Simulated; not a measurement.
# Neighbours in Rb₃NbO₈, shell by shell

Rb₃NbO₈ in the tetragonal space group I4̄2m; a = 7.057 Å and c = 7.959 Å. Cell and atoms were relaxed with PBEsol.

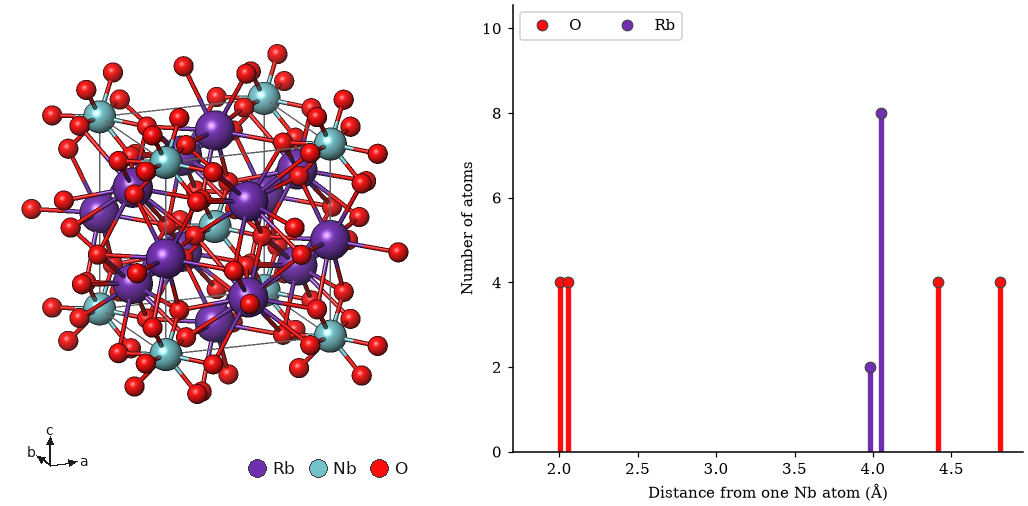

Counting outward from one Nb, the atoms come in shells: 4 O at 2.00 Å, 4 O at 2.06 Å, 2 Rb at 3.98 Å and 8 Rb at 4.05 Å. A pair distribution function has its peaks at these distances, each broadened by the atoms' motion.

```
distance (Å)  element  atoms
       2.004        O      4
       2.055        O      4
       3.980       Rb      2
       4.051       Rb      8
       4.413        O      4
       4.811        O      4
```

The structure is taken as given: this run doesn't tell whether it is the form that the compound takes at room conditions.

Run time: 32 s on 4 threads of Arm Neoverse V1, shared host (cell relaxation, PBEsol, Rb3NbO8, 12 atoms, k-mesh 5×5×5, cutoff 420 eV).
